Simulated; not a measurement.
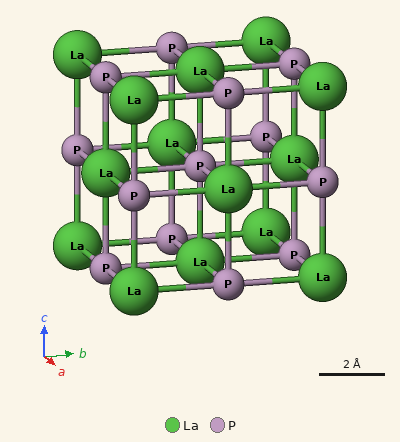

Fig. 1: The structure as given in the input (ball-and-stick view of the cell 4 times as large as that of the calculation, set on its symmetry axes, seen slightly off an axis). An atom can appear more than once, as a periodic image. Near neighbours in the periodic cell (some may lie outside the picture): La has 6 P at 3.04 Å; P has 6 La at 3.04 Å.

**LaP: single-point calculation**

System: LaP (Fm-3m, 2 atoms in the cell).
Method: independent-particle optics of r2SCAN bands, plane waves, PAW, no spin polarisation.

The structure derives from an entry of the Crystallography Open Database. The geometry comes from this level: r2SCAN.

### Input
```yaml
crystal:
  lattice:
    - [0.0, 3.0374387279, 3.0374387279]
    - [3.0374387279, 0.0, 3.0374387279]
    - [3.0374387279, 3.0374387279, 0.0]
  atoms:
    - { symbol: La, position: [0.0, 0.0, 0.0] }
    - { symbol: P, position: [0.5, 0.5, 0.5] }
kpoints:
  mp_grid: { grid: [6, 6, 6] }
hamiltonian:
  xc: r2scan
scf:
  occupations: { method: fermi_dirac, width: 0.02 }
output:
  optics:
    e_range: [0, 12]
    de: 0.05
    sigma: 0.1
    bands: { spectra_wanted_up_to: 12 }
```

Hardware: 4 threads of Intel Xeon @ 2.90GHz (Ice Lake), 16 GiB of memory available, shared host.

Command:
```bash
dft run input.yaml --threads 4 --pin off --max-ram 3686MiB --backend cpu --events-out ev --progress --plain --runs-dir out
```

### Log
```
Engine: dft, x86_64-unknown-linux-gnu
Pseudopotentials: kind: paw
Pseudopotential: La, paw, valence charge 11, recommended cutoff 500 eV (meta_gga), La.paw
Pseudopotential: P, paw, valence charge 5, recommended cutoff 500 eV (meta_gga), P.paw
Functional definition: r2SCAN
  parameter k0 = 0.174
  parameter k1 = 0.065
  parameter a1 = 4.9479
  exchange = r2scan_x(k0 = k0, k1 = k1, a1 = a1)
  correlation = r2scan_c
Crystal: 2 atoms, lattice volume = 56.047 Å³
Basis set: ecut = 500 eV, 1411 PW (Γ), exchange–correlation on 128×128×128 points (64 copies of the dense FFT grid, shifted against one another)
Bands: 12, of which v1, the nominal top of the filled ones, is band 8 counted from 1 (7 counted from 0)
Symmetry: 48 space group operations
Space group: Fm-3m (ITA 225), of the structure as read, at distance tolerance 3.8e-5 Å
k-points: 16 of 216
Non-local potential: La, projectors of the file, l = 0: 3, l = 1: 2, l = 2: 2, l = 3: 3
Non-local potential: P, projectors of the file, l = 0: 2, l = 1: 2, l = 2: 2
PAW form: soft (Blöchl's): semilocal exchange-correlation on the pseudo side does not see the compensation charge
PAW frozen core: La, regenerated for the run's functional (the file was generated under x = pbe(κ = 0.804, μ = 0.2195149727645171), c = pbe(β = 0.06672455060314922))
PAW frozen core: P, regenerated for the run's functional (the file was generated under x = pbe(κ = 0.804, μ = 0.2195149727645171), c = pbe(β = 0.06672455060314922))
PAW one-centre angular grid: La, 974 points (default); XC on 160 Gauss nodes
PAW one-centre angular grid: P, 302 points (default); XC on 160 Gauss nodes
Initial density: superposition of atomic densities (neutral atoms: chi_scale 0, normalization atom), corrected by the library's trained network
Initial wavefunctions: pseudopotential atomic-orbital guess
Functional: x = r2scan, c = r2scan; τ floored in thin density (d = 2e-4 eV/Å³)
SCF iter   1: F=—  HF=-7027.452883 eV  |F-HF|=—  |Δ(HF+E_count)|=         —  Δρ=7.86e-3  dr2=6.67e-2  dr2_τ=7.64e-3  ethr=1.77e-3  ⟨swp⟩=5.4  Hψ=1072  notcnv=0
preconditioner: auto → none  [insulator: Δε(μ)=0.127 eV  Ē_g=11.863 eV  σ=0.020 eV  W_gap=0.92  n_scr=14 (ndim 8)  ℏωp=18.6 eV  f_vac=0.000  D(μ)=0.11/eV (n_scr^D=0)  ε∞_Penn≈3.4]
SCF iter   2: F=—  HF=-7027.481689 eV  |F-HF|=—  |Δ(HF+E_count)|=   2.88e-2  Δρ=3.07e-3  dr2=7.03e-3  dr2_τ=1.14e-3  ethr=4.17e-4  ⟨swp⟩=3.3  Hψ=565  notcnv=0
SCF iter   3: F=—  HF=-7027.480386 eV  |F-HF|=—  |Δ(HF+E_count)|=   1.30e-3  Δρ=1.40e-3  dr2=9.08e-4  dr2_τ=2.81e-5  ethr=4.40e-5  ⟨swp⟩=3.1  Hψ=383  notcnv=0
SCF iter   4: F=—  HF=-7027.480602 eV  |F-HF|=—  |Δ(HF+E_count)|=   2.17e-4  Δρ=4.25e-4  dr2=7.28e-5  dr2_τ=5.51e-6  ethr=5.67e-6  ⟨swp⟩=2.1  Hψ=320  notcnv=0
SCF iter   5: F=—  HF=-7027.480617 eV  |F-HF|=—  |Δ(HF+E_count)|=   1.45e-5  Δρ=5.37e-5  dr2=2.46e-6  dr2_τ=5.98e-8  ethr=4.55e-7  ⟨swp⟩=2.6  Hψ=334  notcnv=0
SCF iter   6: F=—  HF=-7027.480618 eV  |F-HF|=—  |Δ(HF+E_count)|=   1.04e-6  Δρ=6.87e-6  dr2=3.83e-8  dr2_τ=1.86e-9  ethr=1.53e-8  ⟨swp⟩=2.1  Hψ=265  notcnv=0
SCF iter   7: F=—  HF=-7027.480617 eV  |F-HF|=—  |Δ(HF+E_count)|=   3.93e-7  Δρ=6.40e-7  dr2=2.82e-10  dr2_τ=4.83e-12  ethr=2.39e-10  ⟨swp⟩=2.9  Hψ=356  notcnv=0
SCF iter   8: F=—  HF=-7027.480617 eV  |F-HF|=—  |Δ(HF+E_count)|=  7.09e-11  Δρ=2.21e-7  dr2=6.62e-11  dr2_τ=1.51e-12  ethr=1.77e-12  ⟨swp⟩=2.8  Hψ=328  notcnv=0
SCF iter   9: F=-7027.480617 eV  HF=-7027.480617 eV  |F-HF|=8.19e-12  |Δ(HF+E_count)|=  8.19e-12  Δρ=1.37e-8  dr2=1.33e-13  dr2_τ=3.33e-15  ethr=1.00e-12  ⟨swp⟩=3.5  Hψ=888  notcnv=0
SCF 1 converged in 9 iterations: F = -7027.480617 eV  dr2 = 1.33e-13
  greatest PAW one-centre occupation: 0.967 electrons in one spin orbital (limit 2), on the La atom at site 0 (counted from 0), in its partial waves of l = 0
```

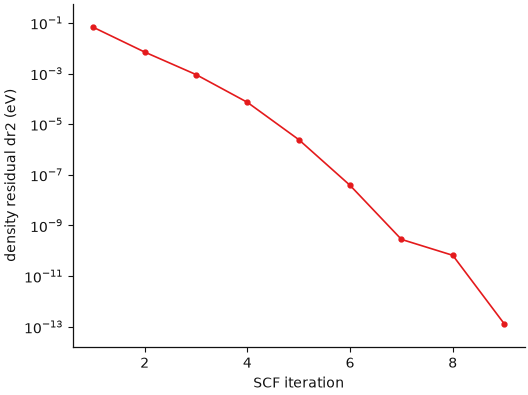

Fig. 2: Convergence of the self-consistent field: density residual dr2 against the SCF iteration. The residual falls at every step.

```
NSCF: frozen V_eff on 16 k-points
Optics k sum: 0 of 16 k-points
Optics k sum: 1 of 16 k-points
Optics k sum: 2 of 16 k-points
Optics k sum: 3 of 16 k-points
Optics k sum: 4 of 16 k-points
Optics k sum: 5 of 16 k-points
Optics k sum: 6 of 16 k-points
Optics k sum: 7 of 16 k-points
Optics k sum: 8 of 16 k-points
Optics k sum: 9 of 16 k-points
Optics k sum: 10 of 16 k-points
Optics k sum: 11 of 16 k-points
Optics k sum: 12 of 16 k-points
Optics k sum: 13 of 16 k-points
Optics k sum: 14 of 16 k-points
Optics k sum: 15 of 16 k-points
Optics k sum: 16 of 16 k-points
Optics k sum: 0 of 16 k-points
Optics k sum: 1 of 16 k-points
Optics k sum: 2 of 16 k-points
Optics k sum: 3 of 16 k-points
Optics k sum: 4 of 16 k-points
Optics k sum: 5 of 16 k-points
Optics k sum: 6 of 16 k-points
Optics k sum: 7 of 16 k-points
Optics k sum: 8 of 16 k-points
Optics k sum: 9 of 16 k-points
Optics k sum: 10 of 16 k-points
Optics k sum: 11 of 16 k-points
Optics k sum: 12 of 16 k-points
Optics k sum: 13 of 16 k-points
Optics k sum: 14 of 16 k-points
Optics k sum: 15 of 16 k-points
Optics k sum: 16 of 16 k-points
Optics k sum: 0 of 16 k-points
Optics k sum: 1 of 16 k-points
Optics k sum: 2 of 16 k-points
Optics k sum: 3 of 16 k-points
Optics k sum: 4 of 16 k-points
Optics k sum: 5 of 16 k-points
Optics k sum: 6 of 16 k-points
Optics k sum: 7 of 16 k-points
Optics k sum: 8 of 16 k-points
Optics k sum: 9 of 16 k-points
Optics k sum: 10 of 16 k-points
Optics k sum: 11 of 16 k-points
Optics k sum: 12 of 16 k-points
Optics k sum: 13 of 16 k-points
Optics k sum: 14 of 16 k-points
Optics k sum: 15 of 16 k-points
Optics k sum: 16 of 16 k-points
Optics k sum: 0 of 16 k-points
Optics k sum: 1 of 16 k-points
Optics k sum: 2 of 16 k-points
Optics k sum: 3 of 16 k-points
Optics k sum: 4 of 16 k-points
Optics k sum: 5 of 16 k-points
Optics k sum: 6 of 16 k-points
Optics k sum: 7 of 16 k-points
Optics k sum: 8 of 16 k-points
Optics k sum: 9 of 16 k-points
Optics k sum: 10 of 16 k-points
Optics k sum: 11 of 16 k-points
Optics k sum: 12 of 16 k-points
Optics k sum: 13 of 16 k-points
Optics k sum: 14 of 16 k-points
Optics k sum: 15 of 16 k-points
Optics k sum: 16 of 16 k-points
Optics k sum: 0 of 16 k-points
Optics k sum: 1 of 16 k-points
Optics k sum: 2 of 16 k-points
Optics k sum: 3 of 16 k-points
Optics k sum: 4 of 16 k-points
Optics k sum: 5 of 16 k-points
Optics k sum: 6 of 16 k-points
Optics k sum: 7 of 16 k-points
Optics k sum: 8 of 16 k-points
Optics k sum: 9 of 16 k-points
Optics k sum: 10 of 16 k-points
Optics k sum: 11 of 16 k-points
Optics k sum: 12 of 16 k-points
Optics k sum: 13 of 16 k-points
Optics k sum: 14 of 16 k-points
Optics k sum: 15 of 16 k-points
Optics k sum: 16 of 16 k-points
NSCF: frozen V_eff on 16 k-points
Optics k sum: 0 of 16 k-points
Optics k sum: 1 of 16 k-points
Optics k sum: 2 of 16 k-points
Optics k sum: 3 of 16 k-points
Optics k sum: 4 of 16 k-points
Optics k sum: 5 of 16 k-points
Optics k sum: 6 of 16 k-points
Optics k sum: 7 of 16 k-points
Optics k sum: 8 of 16 k-points
Optics k sum: 9 of 16 k-points
Optics k sum: 10 of 16 k-points
Optics k sum: 11 of 16 k-points
Optics k sum: 12 of 16 k-points
Optics k sum: 13 of 16 k-points
Optics k sum: 14 of 16 k-points
Optics k sum: 15 of 16 k-points
Optics k sum: 16 of 16 k-points
Optics k sum: 0 of 16 k-points
Optics k sum: 1 of 16 k-points
Optics k sum: 2 of 16 k-points
Optics k sum: 3 of 16 k-points
Optics k sum: 4 of 16 k-points
Optics k sum: 5 of 16 k-points
Optics k sum: 6 of 16 k-points
Optics k sum: 7 of 16 k-points
Optics k sum: 8 of 16 k-points
Optics k sum: 9 of 16 k-points
Optics k sum: 10 of 16 k-points
Optics k sum: 11 of 16 k-points
Optics k sum: 12 of 16 k-points
Optics k sum: 13 of 16 k-points
Optics k sum: 14 of 16 k-points
Optics k sum: 15 of 16 k-points
Optics k sum: 16 of 16 k-points
Optics k sum: 0 of 16 k-points
Optics k sum: 1 of 16 k-points
Optics k sum: 2 of 16 k-points
Optics k sum: 3 of 16 k-points
Optics k sum: 4 of 16 k-points
Optics k sum: 5 of 16 k-points
Optics k sum: 6 of 16 k-points
Optics k sum: 7 of 16 k-points
Optics k sum: 8 of 16 k-points
Optics k sum: 9 of 16 k-points
Optics k sum: 10 of 16 k-points
Optics k sum: 11 of 16 k-points
Optics k sum: 12 of 16 k-points
Optics k sum: 13 of 16 k-points
Optics k sum: 14 of 16 k-points
Optics k sum: 15 of 16 k-points
Optics k sum: 16 of 16 k-points
Optics k sum: 0 of 16 k-points
Optics k sum: 1 of 16 k-points
Optics k sum: 2 of 16 k-points
Optics k sum: 3 of 16 k-points
Optics k sum: 4 of 16 k-points
Optics k sum: 5 of 16 k-points
Optics k sum: 6 of 16 k-points
Optics k sum: 7 of 16 k-points
Optics k sum: 8 of 16 k-points
Optics k sum: 9 of 16 k-points
Optics k sum: 10 of 16 k-points
Optics k sum: 11 of 16 k-points
Optics k sum: 12 of 16 k-points
Optics k sum: 13 of 16 k-points
Optics k sum: 14 of 16 k-points
Optics k sum: 15 of 16 k-points
Optics k sum: 16 of 16 k-points
Optics k sum: 0 of 16 k-points
Optics k sum: 1 of 16 k-points
Optics k sum: 2 of 16 k-points
Optics k sum: 3 of 16 k-points
Optics k sum: 4 of 16 k-points
Optics k sum: 5 of 16 k-points
Optics k sum: 6 of 16 k-points
Optics k sum: 7 of 16 k-points
Optics k sum: 8 of 16 k-points
Optics k sum: 9 of 16 k-points
Optics k sum: 10 of 16 k-points
Optics k sum: 11 of 16 k-points
Optics k sum: 12 of 16 k-points
Optics k sum: 13 of 16 k-points
Optics k sum: 14 of 16 k-points
Optics k sum: 15 of 16 k-points
Optics k sum: 16 of 16 k-points
WARN: output.optics: on 3 of the rows wanted, those up to 12.000 eV, the energy-loss function is not bounded in the bands left out, and is left empty along some axis. In full: what the bands over the 26 summed would add to eps1, eps2 and the energy-loss function is held between a lower and an upper bound (12 Lanczos steps). eps1, eps2 and their loss function (loss_summed_bands) are given on every row as the summed bands alone make them. Along an axis, on a row where the two bounds hold the loss function to about 1 % of the greater of itself and 0.5 % of |1/eps|, its cell (loss_completed) is given, with the completed eps1 and eps2 that it is formed of (a cell that is left empty reads nan in the table and null in the record). The two bounds hold it so along every axis on 237 of the 240 rows up to 12.000 eV; on the other 3, the lowest at 0.050 eV, those cells are left empty along some axis; the steps ended with no row wanted left that a further step could bound, as where the summed bands' own error is too great, or, of a sum inside the cells of its k-points, where these part, or are assumed to part, too far in what the bands left out add (a denser output.optics.nscf_kmesh narrows that). The run works to bound the rows up to 12.000 eV and no higher ones: a peak of the loss function over that energy may be left empty with no warning. To have the run work for it, set output.optics.bands.spectra_wanted_up_to to a higher energy. To bound the rows up to 12.000 eV, whichever of them the table shows (the first pass's bands fell short of that, or broke a premise of the two bounds), the run solved the spectra's band pass at 23 and 26 bands: the last count reaches them. perfect_screening_sum, loss_f_sum_n_eff and, beside carriers, perfect_screening_limit are those of loss_summed_bands: over the bounded function the two sums would run over rows that are not all bounded, and lack what the bands left out lay past the top of the energy grid. Bounded is said of the bands left out alone, which are those that the basis at basis.ecutwfc holds: it says nothing of that cutoff, of the k-point mesh, of what the sum inside its cells errs by (eps2_relative_error), of the factors of all_electron_strengths, nor of how far the SCF is converged. The bands left out are taken at the k-points, and what their mean over the points' cells stands off that by is in neither bound: the run's estimate of it, which the test of a row counts in, is 0.06 % of |eps| at the most among the values given; where the mean stood off by over 0.5 % the points' spread read 0.1 to 3 times that
SCF converged after 9 iterations
Free energy (F): -7027.480617 eV
Harris-Foulkes:  -7027.480617 eV  (|F-HF|=8.19e-12)
Internal energy: -7027.480344 eV  (E = F + TS)
E sigma→0 (E₀):  -7027.480481 eV
Entropy (-TS):   -0.000274 eV (-0.137 meV/atom)
Fermi energy:    8.788689 eV
--- Per-component energies (eV) ---
  E_band       = -50.201680
  E_kinetic    = 260.645221
  E_local      = -398.726703  (includes V_loc(G=0)·N_el)
  E_nonlocal   = 127.773932
  E_hartree    = 122.913518
  E_xc         = -190.894214
  E_vxc        = -225.371983  (∫ρ·V_xc dr)
  E_paw        = -6013.754100  (= ΣΔE_a)
  E_vpaw       = -71.140869  (= ΣTr[D̂ρ^β])
  E_aug_tail   = 0.000001  (compensation charges beyond the density's cutoff)
  E_vtau       = 10.791691  (kinetic-family band-sum trace: ∫τ·v_τ [+ j·A + Jᵃ·Aᵃ] dr)
  E_ewald      = -935.415668
  E_core_change = -0.022330  (= ΣΔE_core)
  E_smearing   = -0.000274  (= −TS)
  E_closure    = 0.000000  (closes the sum)
  Σ components = -7027.480617   (vs F -7027.480617, Δ=0.00e0)
--- Band table (eV; the first three rows and the last of 16) ---
  k-point 0: bands = ["-24.2559", "-7.3491", "-7.3491", "-7.3491", "-0.8601", "8.7361", "8.7361", "8.7361", "10.7044", "10.7044", "10.7044", "11.4880"]
  k-point 1: bands = ["-24.2445", "-7.5268", "-7.3603", "-7.3603", "-0.5157", "7.7057", "8.0666", "8.0666", "10.7605", "11.0593", "11.0593", "11.8778"]
  k-point 2: bands = ["-24.2216", "-7.8484", "-7.3825", "-7.3825", "0.1986", "6.2546", "7.2436", "7.2436", "11.1317", "11.6349", "11.6349", "12.0387"]
  k-point 15: bands = ["-24.1957", "-7.7407", "-7.6027", "-7.5719", "-0.2095", "7.2789", "7.6196", "7.7842", "10.3255", "11.7062", "11.9821", "12.0268"]
```

### File optics_head.txt
```
# E[eV]	eps2_interband_xx	eps2_interband_yy	eps2_interband_zz	eps2_interband_xy	eps2_interband_xz	eps2_interband_yz	eps1_interband_xx	eps1_interband_yy	eps1_interband_zz	eps1_interband_xy	eps1_interband_xz	eps1_interband_yz	eps2_xx	eps2_yy	eps2_zz	eps2_xy	eps2_xz	eps2_yz	eps1_xx	eps1_yy	eps1_zz	eps1
# format = dft-optics/6
# intraband_term = drude
# n_periodic_directions = 3
# eps1_interband_at_0(xx yy zz xy xz yz) = 18.632645 18.632645 18.632645 0.000000 0.000000 -0.000000
# eps1_interband_at_0_completed(xx yy zz) = 18.669516 18.669516 18.669516
# k_sum = mesh_cells
# eps2_relative_error = 0.0032
# drude_weight_relative_error = 0.1050
# eps1_interband_at_0_relative_error = 0.0052
# f_sum_interband_n_eff(xx yy zz) = 14.966585 14.966585 14.966585
# f_sum_interband_n_eff_momentum_only(xx yy zz) = 13.833979 13.833979 13.833979
# fermi_ev = 8.799991
# fermi_mp_grid = 6 6 6
# fermi_mp_shift = 0 0 0
# occupation_method = fermi_dirac
# smearing_width_ev = 2e-2
# drude_damping_ev = 0e0
# drude_plasma_energy_squared_ev2(xx yy zz xy xz yz) = 0.009000 0.009000 0.009000 0.000000 0.000000 0.000000
# drude_plasma_energy_ev(xx yy zz) = 0.094871 0.094871 0.094871
# f_sum_intraband_n_eff(xx yy zz) = 0.000366 0.000366 0.000366
# unresolved_interband_energy_squared_ev2(xx yy zz xy xz yz) = 0.000000 0.000000 0.000000 0.000000 0.000000 0.000000
# f_sum_unresolved_interband_n_eff(xx yy zz) = 0.000000 0.000000 0.000000
# f_sum_n_eff(xx yy zz) = 14.966951 14.966951 14.966951 of n_electrons = 16.000000
# loss_f_sum_n_eff(xx yy zz) = 14.967012 14.967012 14.967012
# perfect_screening_sum(xx yy zz) = 1.000000 1.000000 1.000000
# perfect_screening_sum_on_rows(xx yy zz) = 0.946481 0.946481 0.946481
# perfect_screening_limit(xx yy zz) = 1.000000 1.000000 1.000000
# the maxima of the summed bands' own loss function (the loss_summed_bands columns) are measured between the rows too: peak_sampling_summed_bands says what part of their heights the rows count for, and missed_extrema_summed_bands lists those of which they count for under four fifths, the half width
# peak_sampling_summed_bands_xx(least_part_sampled least_sampled_at_ev n_extrema n_missed) = 2.933454e-7 0.021974833710149716 11 1
# missed_extrema_summed_bands_xx_0(kind at_ev height curvature_half_width_ev lorentzian_area_ev part_sampled) = finite 0.021974833710149716 3.882395e1 1.517882e-5 1.851346e-3 2.933454e-7
# peak_sampling_summed_bands_yy(least_part_sampled least_sampled_at_ev n_extrema n_missed) = 2.933454e-7 0.021974833710149726 11 1
# missed_extrema_summed_bands_yy_0(kind at_ev height curvature_half_width_ev lorentzian_area_ev part_sampled) = finite 0.021974833710149726 3.882395e1 1.517882e-5 1.851346e-3 2.933454e-7
# peak_sampling_summed_bands_zz(least_part_sampled least_sampled_at_ev n_extrema n_missed) = 2.933454e-7 0.021974833710149723 11 1
# missed_extrema_summed_bands_zz_0(kind at_ev height curvature_half_width_ev lorentzian_area_ev part_sampled) = finite 0.021974833710149723 3.882395e1 1.517882e-5 1.851346e-3 2.933454e-7
# peak_sampling_completed and missed_extrema_completed say the same of the loss function that is bounded in the bands left out (the loss_completed columns), of its maxima between two points that are bounded alone
# peak_sampling_completed_xx(least_part_sampled least_sampled_at_ev n_extrema n_missed) = 9.988739e-1 10.41727438644215 11 0
# peak_sampling_completed_yy(least_part_sampled least_sampled_at_ev n_extrema n_missed) = 9.988739e-1 10.417274386442166 11 0
# peak_sampling_completed_zz(least_part_sampled least_sampled_at_ev n_extrema n_missed) = 9.988739e-1 10.417274386442159 11 0
# n_bands = 26
# n_bands_set_by = photon_energy
# the loss_summed_bands columns' heights are not shown to be converged in n_bands (drawn for output.optics.bands)
# valid_up_to_ev = 13.578044
# evaluated_top_ev = 51.650000
# all_electron_strengths = true
# band_completion = completed
# the eps1, eps2 and loss_summed_bands columns, and eps_inf_summed_bands or eps1_interband_at_0, are the summed bands' own on every row. eps_inf is eps_inf_completed where that is given along all three axes. loss_summed_bands is the loss function of that eps1 and eps2 (beside carriers the total's).
# response = whole
# tolerance = 0.01
# method = lanczos_chains
# lanczos_steps = 12
# chains_run = together
# ended_by = wanted_rows_settled
# boundable_up_to_ev = 13.578044
# wanted_up_to_ev = 12.000000
# the run works to bound the rows up to wanted_up_to_ev and no higher ones, so that a peak of the completed columns over that energy may read nan with no warning: a higher spectra_wanted_up_to under output.optics.bands (a deck at auto types it in the place of auto) has the run work for it too
# change_inside_cells = 0.0006 (estimated)
# the bands left out are taken at the k-points, and what their mean over the points' cells stands off that by is in neither bound: this much, as a part of |eps| at the most among the values given, which the test of a row counts in (under method = linear_solves it holds an estimate of how far a sum a
# bound_at_0(xx yy zz) = bounded bounded bounded
# rows_by_bound_xx(bounded bounds_too_wide limited_by_band_error limited_by_mesh_spread above_boundable_range not_finite) = 237 0 3 0 0 0
# rows_by_bound_yy(bounded bounds_too_wide limited_by_band_error limited_by_mesh_spread above_boundable_range not_finite) = 237 0 3 0 0 0
# rows_by_bound_zz(bounded bounds_too_wide limited_by_band_error limited_by_mesh_spread above_boundable_range not_finite) = 237 0 3 0 0 0
# bounded_ranges_ev_xx = 0.200000-12.000000
# bounded_ranges_ev_yy = 0.200000-12.000000
# bounded_ranges_ev_zz = 0.200000-12.000000
```

### Key numbers

- outcome: converged
- space group (tolerance 0.01 Å): Fm-3m (225)
- electrons treated: 16
- free energy: −7027.4806 eV
- Fermi energy: 8.789 eV
- band gap: 0.11 eV
- wall time: 20 s (CPU time 74 s)
- peak memory: 0.93 GiB

### Remarks

Notes on the run: the optical spectrum is taken on partly filled bands.
